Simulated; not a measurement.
Single-point calculation of V3Sn

System: V3Sn (P6₃/mmc, 8 atoms in the cell).
Method: DFT PBEsol, scalar-relativistic, plane waves, PAW, spin-polarised.

The structure derives from an entry of the Crystallography Open Database. Figures and captions count atoms from 1; the log counts them from 0 in places.

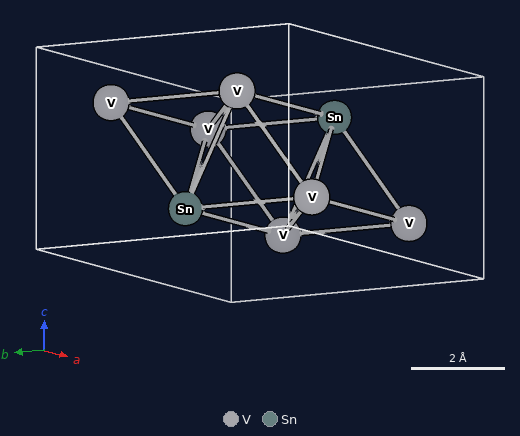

Fig. 1: The structure (ball-and-stick view of the cell of the calculation, seen at an oblique angle). Near neighbours in the crystal (not all of them lie inside the picture): V has 4 Sn at 2.81 to 2.85 Å and 8 V at 2.81 to 2.85 Å; Sn has 12 V at 2.81 to 2.85 Å.

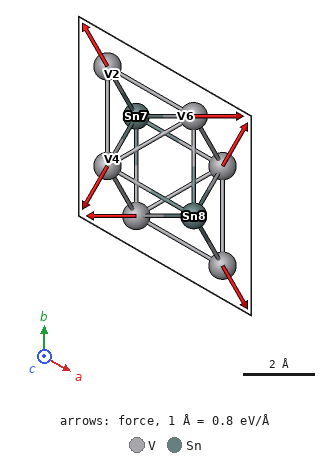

Fig. 2: Forces on the atoms as red arrows (ball-and-stick view of the cell of the calculation, along the c axis; atoms are numbered from 1 in the order of the input). The largest act on all 6 V atoms (1.16 eV/Å). The geometry is not a stationary point of this energy.

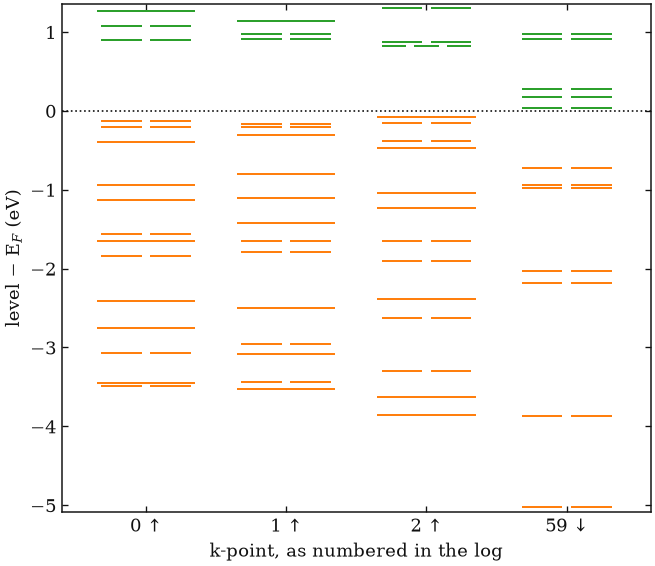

Fig. 3: Kohn–Sham levels near the Fermi level (dotted) at the few k-points that the log prints; levels within 0.02 eV of each other stand side by side. The system is metallic on the full mesh.

The input that produced these results follows, with the program's output.

Input file
```yaml
crystal:
  lattice:
    - [5.694, 0.0, 0.0]
    - [-2.847, 4.9311486491, 0.0]
    - [0.0, 0.0, 4.555]
  atoms:
    - { symbol: V, position: [0.833, 0.666, 0.25], spin: 0.29 }
    - { symbol: V, position: [0.167, 0.833, 0.75], spin: 0.29 }
    - { symbol: V, position: [0.334, 0.167, 0.25], spin: 0.29 }
    - { symbol: V, position: [0.167, 0.334, 0.75], spin: 0.29 }
    - { symbol: V, position: [0.833, 0.167, 0.25], spin: 0.29 }
    - { symbol: V, position: [0.666, 0.833, 0.75], spin: 0.29 }
    - { symbol: Sn, position: [0.3333333333, 0.6666666667, 0.25] }
    - { symbol: Sn, position: [0.6666666667, 0.3333333333, 0.75] }
magnetization:
  spin_polarized: true
basis:
  ecutwfc: 420
  fft_grid_basis: typed
kpoints:
  mp_grid: { grid: [9, 9, 8] }
hamiltonian:
  xc: pbesol
scf:
  occupations: { method: gaussian, width: 0.05 }
  n_extra_bands: 10
output:
  forces: true
  stress: false
  eigenvalues: true
  bader: false
  write_density: false
  volumetric_format: npy
  populations: true
  band_densities:
    - { e_range: [-0.25, 0.25] }
    - { e_range: [-1.2, 0.0] }
    - { e_range: [0.0, 1.2] }
    - { e_range: [-5.75, -3.82] }
    - { e_range: [-3.82, -1.91] }
    - { e_range: [-10.11, -7.52] }
    - { e_range: [-20.98, -20.87] }
  dos:
    e_range: [-30, 8]
    de: 0.02
    method: { smearing: { sigma: 0.03, scheme: gaussian } }
    projected: { site_lists: { Sn: [Sn], V: [V] } }
checkpoint:
  read: start.run
  write: ck
  compress: false
  write_wavefunctions: false
  write_every: 100000
```

Launch command:
```bash
dft run input.yaml --threads 2 --pin off --max-ram 5120MiB --backend cpu --events-out ev --progress --plain --runs-dir out
```

What the program printed
```
Warning: the band count 63 (scf.n_extra_bands) hosts the net moment |M| = 1.7400 μB (N_el = 106) but caps the reachable moment at 2·n_bands − N_el = 20.0000 μB, below the 65 bands that the automatic rule leaves for it — a moment growing past the seed, or the majority channel's smearing tail, pins there with fewer empty majority states than that count leaves; raise or omit scf.n_extra_bands unless the cap is intended
Warning: checkpoint.read: spin seed differs: saved c6a64899c699…, current 62755605335d…; the loaded state replaces the seed-built initial guess (but the starting_ns of a DFT+U solve that opens without the state's occupation matrices), so the run may converge into the producing seed's basin, or, where the symmetry group that follows from this deck's starting moments and starting_ns does not hold the saved magnetisation, lose that magnetisation at its first build. Where atoms have moved since the state was saved, this difference can also decide whether moments are moved with them. A self-consistent run of this deck without the state starts from its starting moments and, under a DFT+U term, its starting_ns
scf.n_extra_bands = 10 over 53 filled bands (N_el = 106.0): the run solves 63 bands
Engine: dft, x86_64-unknown-linux-gnu
Pseudopotentials: kind: paw
Pseudopotential: V, paw, valence charge 13, recommended cutoff 420 eV (normal), V.paw
Pseudopotential: Sn, paw, valence charge 14, recommended cutoff 420 eV (normal), Sn.paw
Functional definition: PBEsol
  exchange = pbesol_x
  correlation = pbesol_c
Crystal: 8 atoms, lattice volume = 127.895 Å³
Basis set: ecut = 420 eV, 2535 PW (Γ), exchange–correlation on 80×80×64 points (8 copies of the dense FFT grid, shifted against one another)
Bands: 63, of which v1, the nominal top of the filled ones, is band 53 counted from 1 (52 counted from 0)
Symmetry: 24 space group operations
Space group: P63/mmc (ITA 194), of the structure as read, at distance tolerance 5.0e-5 Å
Magnetic group: BNS 194.263 (UNI 1493), of the structure as read, at distance tolerance 5.0e-5 Å
k-points: 60 of 648
Non-local potential: V, projectors of the file, l = 0: 3, l = 1: 2, l = 2: 3, l = 3: 1
Non-local potential: Sn, projectors of the file, l = 0: 2, l = 1: 2, l = 2: 2, l = 3: 2
PAW form: soft (Blöchl's): semilocal exchange-correlation on the pseudo side does not see the compensation charge
PAW frozen core: V, regenerated for the run's functional, and the local potential with it (the file was generated under x = pbe(κ = 0.804, μ = 0.2195149727645171), c = pbe(β = 0.06672455060314922))
PAW frozen core: Sn, regenerated for the run's functional, and the local potential with it (the file was generated under x = pbe(κ = 0.804, μ = 0.2195149727645171), c = pbe(β = 0.06672455060314922))
PAW one-centre angular grid: V, 590 points (default); XC on 64 Gauss nodes
PAW one-centre angular grid: Sn, 590 points (default); XC on 64 Gauss nodes
Initial density: read from a saved state, or passed on in memory by an earlier SCF of this step, an earlier step, the calling program or the single point that the run made first
Stability of the state it starts from, as read at its close in the collinear treatment: not read negative (Ritz values of 1 − χ₀K, real part plus size of imaginary part, from 0.82 to 0.92, by its mixing steps under the symmetry group of the SCF that read it); its run was given moments
Starting moments: Σ|m| = 1.74 μB on 6 of 8 sites; this step starts from the density that it was given
Initial wavefunctions: pseudopotential atomic-orbital guess
Functional: x = pbesol(κ = 0.804, μ = 0.12345679012345678), c = pbesol(β = 0.046)
iter 1 solved again at ethr=4.21e-7 eV; its pass at ethr=3.10e-3 eV (dr2=4.46e-4 eV) is discarded
SCF iter   1: F=—  HF=-29210.600389 eV  |F-HF|=—  |Δ(HF+E_count)|=         —  Δρ=1.36e-6 (↑8.61e-7 ↓1.36e-6)  dr2=5.54e-9  dr2_m=3.49e-10  M=2.005 μB ∫|m|=2.030 μB  β_m=0.30  ethr=4.21e-7  ⟨swp⟩=3.2  Hψ=45852  notcnv=0
eigensolver tolerance schedule: the retry pair's looser diagonalisation over-reported the residual by 80612.49 of it (diagonalisation noise at an unbounded share of the residual, at the tolerance the schedule requests for it); recorded, not acted on — ethr = c·dr2/N_el stays at c = 1.0e-1
preconditioner: auto → Kerker (q_TF=auto, 2.644 Å⁻¹)  [metal: Δε(μ)=0.001 eV  Ē_g=9.803 eV  σ=0.050 eV  W_gap=0.01  n_scr=44 (ndim 8)  ℏωp=25.0 eV  f_vac=0.000  D(μ)=13.81/eV (n_scr^D=192)]
spin=Collinear: Kerker preconditioning applied to the charge; magnetization (m = ρ↑ − ρ↓) channel mixes plain (no charge-response kernel on spin).
SCF iter   2: F=—  HF=-29210.600390 eV  |F-HF|=—  |Δ(HF+E_count)|=   4.37e-7  Δρ=3.94e-7 (↑3.94e-7 ↓3.71e-7)  dr2=7.20e-10  dr2_m=3.36e-11  M=2.005 μB ∫|m|=2.030 μB  β_m=0.33  ethr=5.22e-12  ⟨swp⟩=7.9  Hψ=27707  notcnv=0
SCF iter   3: F=-29210.600390 eV  HF=-29210.600390 eV  |F-HF|=2.40e-10  |Δ(HF+E_count)|=  8.73e-11  Δρ=2.88e-7 (↑2.88e-7 ↓2.67e-7)  dr2=4.06e-10  dr2_m=2.40e-11  M=2.005 μB ∫|m|=2.030 μB  ethr=1.00e-12  ⟨swp⟩=1.0  Hψ=15674  notcnv=0
SCF 1 converged in 3 iterations: F = -29210.600390 eV  dr2 = 4.06e-10
  greatest PAW one-centre occupation: 1.000 electrons in one spin orbital (limit 2), on the V atom at site 5 (counted from 0), in its partial waves of l = 0
NSCF: frozen V_eff on 60 k-points
SCF converged after 3 iterations
Magnetization: 2.0047 μB (54.0023 up, 51.9977 down)
Absolute magnetization: 2.0292 μB (∫|ρ↑−ρ↓|, with the PAW one-centre terms)
Spin contamination: 0.0102 ħ² per cell (⟨S²⟩ above its minimum at these occupations)
Per-site moments (μB) at R_I (Å): [(0.29229285906364183, 1.1577966674630706), (0.2922928590636413, 1.1577966674630704), (0.29229285906364194, 1.1577966674630709), (0.29229285906364166, 1.1577966674630709), (0.2922928590636413, 1.1577966674630704), (0.2922928590636417, 1.1577966674630706), (-0.004170584033205001, 1.1577966674630704), (-0.004170584033205384, 1.1577966674630704)]
Free energy (F): -29210.600390 eV
Harris-Foulkes:  -29210.600390 eV  (|F-HF|=2.40e-10)
Internal energy: -29210.583123 eV  (E = F + TS)
E sigma→0 (E₀):  -29210.591756 eV
Entropy (-TS):   -0.017267 eV (-2.158 meV/atom)
Fermi energy:    15.308197 eV
--- Per-component energies (eV) ---
  E_band       = -1019.849385
  E_kinetic    = 2386.335828
  E_local      = -6982.838366  (includes V_loc(G=0)·N_el)
  E_nonlocal   = -319.800829
  E_hartree    = 3490.215418
  E_xc         = -1531.289460
  E_vxc        = -1178.281255  (∫ρ·V_xc dr)
  E_paw        = -14656.437568  (= ΣΔE_a)
  E_vpaw       = -1905.696741  (= ΣTr[D̂ρ^β])
  E_aug_tail   = 0.001575  (compensation charges beyond the density's cutoff)
  E_ewald      = -11598.237475
  E_core_change = 1.467754  (= ΣΔE_core)
  E_smearing   = -0.017267  (= −TS)
  E_closure    = 0.000000  (closes the sum)
  Σ components = -29210.600390   (vs F -29210.600390, Δ=0.00e0)
--- Forces (eV/Å), atoms counted from 1 ---
  atom   1  V     -0.00000000     1.16104051     0.00000000
  atom   2  V     -1.00549058     0.58052026     0.00000000
  atom   3  V     -1.00549058    -0.58052026     0.00000000
  atom   4  V      0.00000000    -1.16104051     0.00000000
  atom   5  V      1.00549058    -0.58052026     0.00000000
  atom   6  V      1.00549058     0.58052026     0.00000000
  atom   7  Sn    -0.00000000     0.00000000     0.00000000
  atom   8  Sn     0.00000000     0.00000000     0.00000000
  max |Σ_I F_I| component: 5.55e-16 eV/Å
--- Band table (eV; the first three rows and the last of 120) ---
  k-point 0 ↑: bands = ["-48.7135", "-48.6523", "-48.6523", "-48.6452", "-48.6192", "-48.6192", "-22.8114", "-22.7984", "-22.7785", "-22.7785", "-22.7310", "-22.7310", "-22.7075", "-22.6728", "-22.6728", "-22.6600", "-22.5271", "-22.4948", "-22.4948", "-22.4396", "-22.4233", "-22.4233", "-22.4132", "-22.4132", "-5.6342", "-5.6342", "-5.6335", "-5.6249", "-5.6249", "-5.6236", "-5.6236", "-5.6191", "-5.5909", "-5.5909", "5.2256", "7.7347", "11.8217", "11.8217", "11.8533", "12.2388", "12.2388", "12.5549", "12.9004", "13.4649", "13.4649", "13.6562", "13.7439", "13.7439", "14.1720", "14.3714", "14.9175", "15.1064", "15.1064", "15.1738", "15.1738", "16.2079", "16.2079", "16.3823", "16.3823", "16.5719", "16.6599", "16.6599", "16.7891"]
  k-point 1 ↑: bands = ["-48.7109", "-48.6511", "-48.6511", "-48.6478", "-48.6205", "-48.6205", "-22.8068", "-22.7972", "-22.7935", "-22.7935", "-22.7418", "-22.7418", "-22.7018", "-22.6550", "-22.6488", "-22.6488", "-22.5322", "-22.4921", "-22.4921", "-22.4519", "-22.4233", "-22.4233", "-22.4138", "-22.4138", "-5.6343", "-5.6343", "-5.6322", "-5.6318", "-5.6318", "-5.6189", "-5.6163", "-5.6163", "-5.5920", "-5.5920", "5.3330", "7.6820", "11.7876", "11.8697", "11.8697", "12.2224", "12.3552", "12.3552", "12.8040", "13.5163", "13.5163", "13.6528", "13.6528", "13.8834", "14.2073", "14.5022", "14.9956", "15.1012", "15.1012", "15.1426", "15.1426", "16.2177", "16.2177", "16.2867", "16.2867", "16.4420", "16.6664", "16.6664", "16.7386"]
  k-point 2 ↑: bands = ["-48.7035", "-48.6552", "-48.6475", "-48.6475", "-48.6240", "-48.6240", "-22.8150", "-22.8150", "-22.7971", "-22.7941", "-22.7678", "-22.7678", "-22.6818", "-22.6407", "-22.6019", "-22.6019", "-22.5468", "-22.4891", "-22.4891", "-22.4863", "-22.4232", "-22.4232", "-22.4157", "-22.4157", "-5.6373", "-5.6373", "-5.6352", "-5.6352", "-5.6289", "-5.6185", "-5.6095", "-5.6095", "-5.5948", "-5.5948", "5.6420", "7.5031", "11.4573", "11.6840", "12.0154", "12.0154", "12.6797", "12.6797", "12.9216", "13.4078", "13.4078", "13.6558", "13.6558", "14.0722", "14.2613", "14.8376", "14.9296", "14.9296", "15.1510", "15.1510", "15.2250", "16.1321", "16.1321", "16.1340", "16.1805", "16.1805", "16.6163", "16.6163", "16.7072"]
  k-point 59 ↓: bands = ["-48.3861", "-48.3861", "-48.3839", "-48.3839", "-48.3630", "-48.3630", "-22.5383", "-22.5383", "-22.4972", "-22.4972", "-22.4521", "-22.4521", "-22.3749", "-22.3749", "-22.3524", "-22.3524", "-22.2516", "-22.2516", "-22.2225", "-22.2225", "-22.1894", "-22.1894", "-22.1822", "-22.1822", "-5.6271", "-5.6271", "-5.6199", "-5.6199", "-5.6177", "-5.6177", "-5.6117", "-5.6117", "-5.6058", "-5.6058", "7.3039", "7.3039", "10.2823", "10.2823", "11.4453", "11.4453", "13.1195", "13.1195", "13.2733", "13.2733", "14.3296", "14.3296", "14.3666", "14.3666", "14.5811", "14.5811", "15.3427", "15.3427", "15.4803", "15.4803", "15.5835", "15.5835", "16.2150", "16.2150", "16.2794", "16.2794", "16.6951", "16.6951", "16.9470"]
--- Löwdin populations: 8 sites ---
  site symbol       q [e]    m [muB]
     0      V     12.6485     0.3293
     1      V     12.6485     0.3293
     2      V     12.6485     0.3293
     3      V     12.6485     0.3293
     4      V     12.6485     0.3293
     5      V     12.6485     0.3293
     6     Sn     14.6451    -0.0026
     7     Sn     14.6451    -0.0026
  spilling = 0.007723 (of n_electrons = 106.000000)
--- Band densities, each state counted as filled ---
  window                                       electrons  max residual (eV)  cut levels
  e_range: [-0.25, 0.25]             2.537037 + 3.594136             1.6e-4           0
  e_range: [-1.2, 0]                 7.131173 + 6.878086             2.0e-6           0
  e_range: [0, 1.2]                  6.753086 + 7.052469             2.0e-6           0
  e_range: [-5.75, -3.82]            2.259259 + 2.141975             1.1e-6           0
  e_range: [-3.82, -1.91]            5.501543 + 5.094136             1.7e-6           0
  e_range: [-10.11, -7.52]           2.000000 + 2.000000             1.3e-6           0
  e_range: [-20.98, -20.87]        10.000000 + 10.000000             2.6e-7           0
```

Key numbers

| quantity | value |
| --- | --- |
| outcome | converged |
| space group (tolerance 0.01 Å) | P6₃/mmc (194) |
| electrons treated | 106 |
| free energy | −29210.6004 eV |
| Fermi energy | 15.308 eV |
| gap on the k-point mesh | none (metallic) |
| net moment of the cell | 2.00 μB |
| integrated absolute moment | 2.03 μB |
| largest force (length of the vector) | 1.161 eV/Å |
| hardware | 2 threads of AMD EPYC (Zen 5), 16 GiB of memory available, shared host |
| wall time | 14 s (CPU time 28 s) |
| peak memory | 0.94 GiB |

Notes on the run: the state was not tested for a lower one.
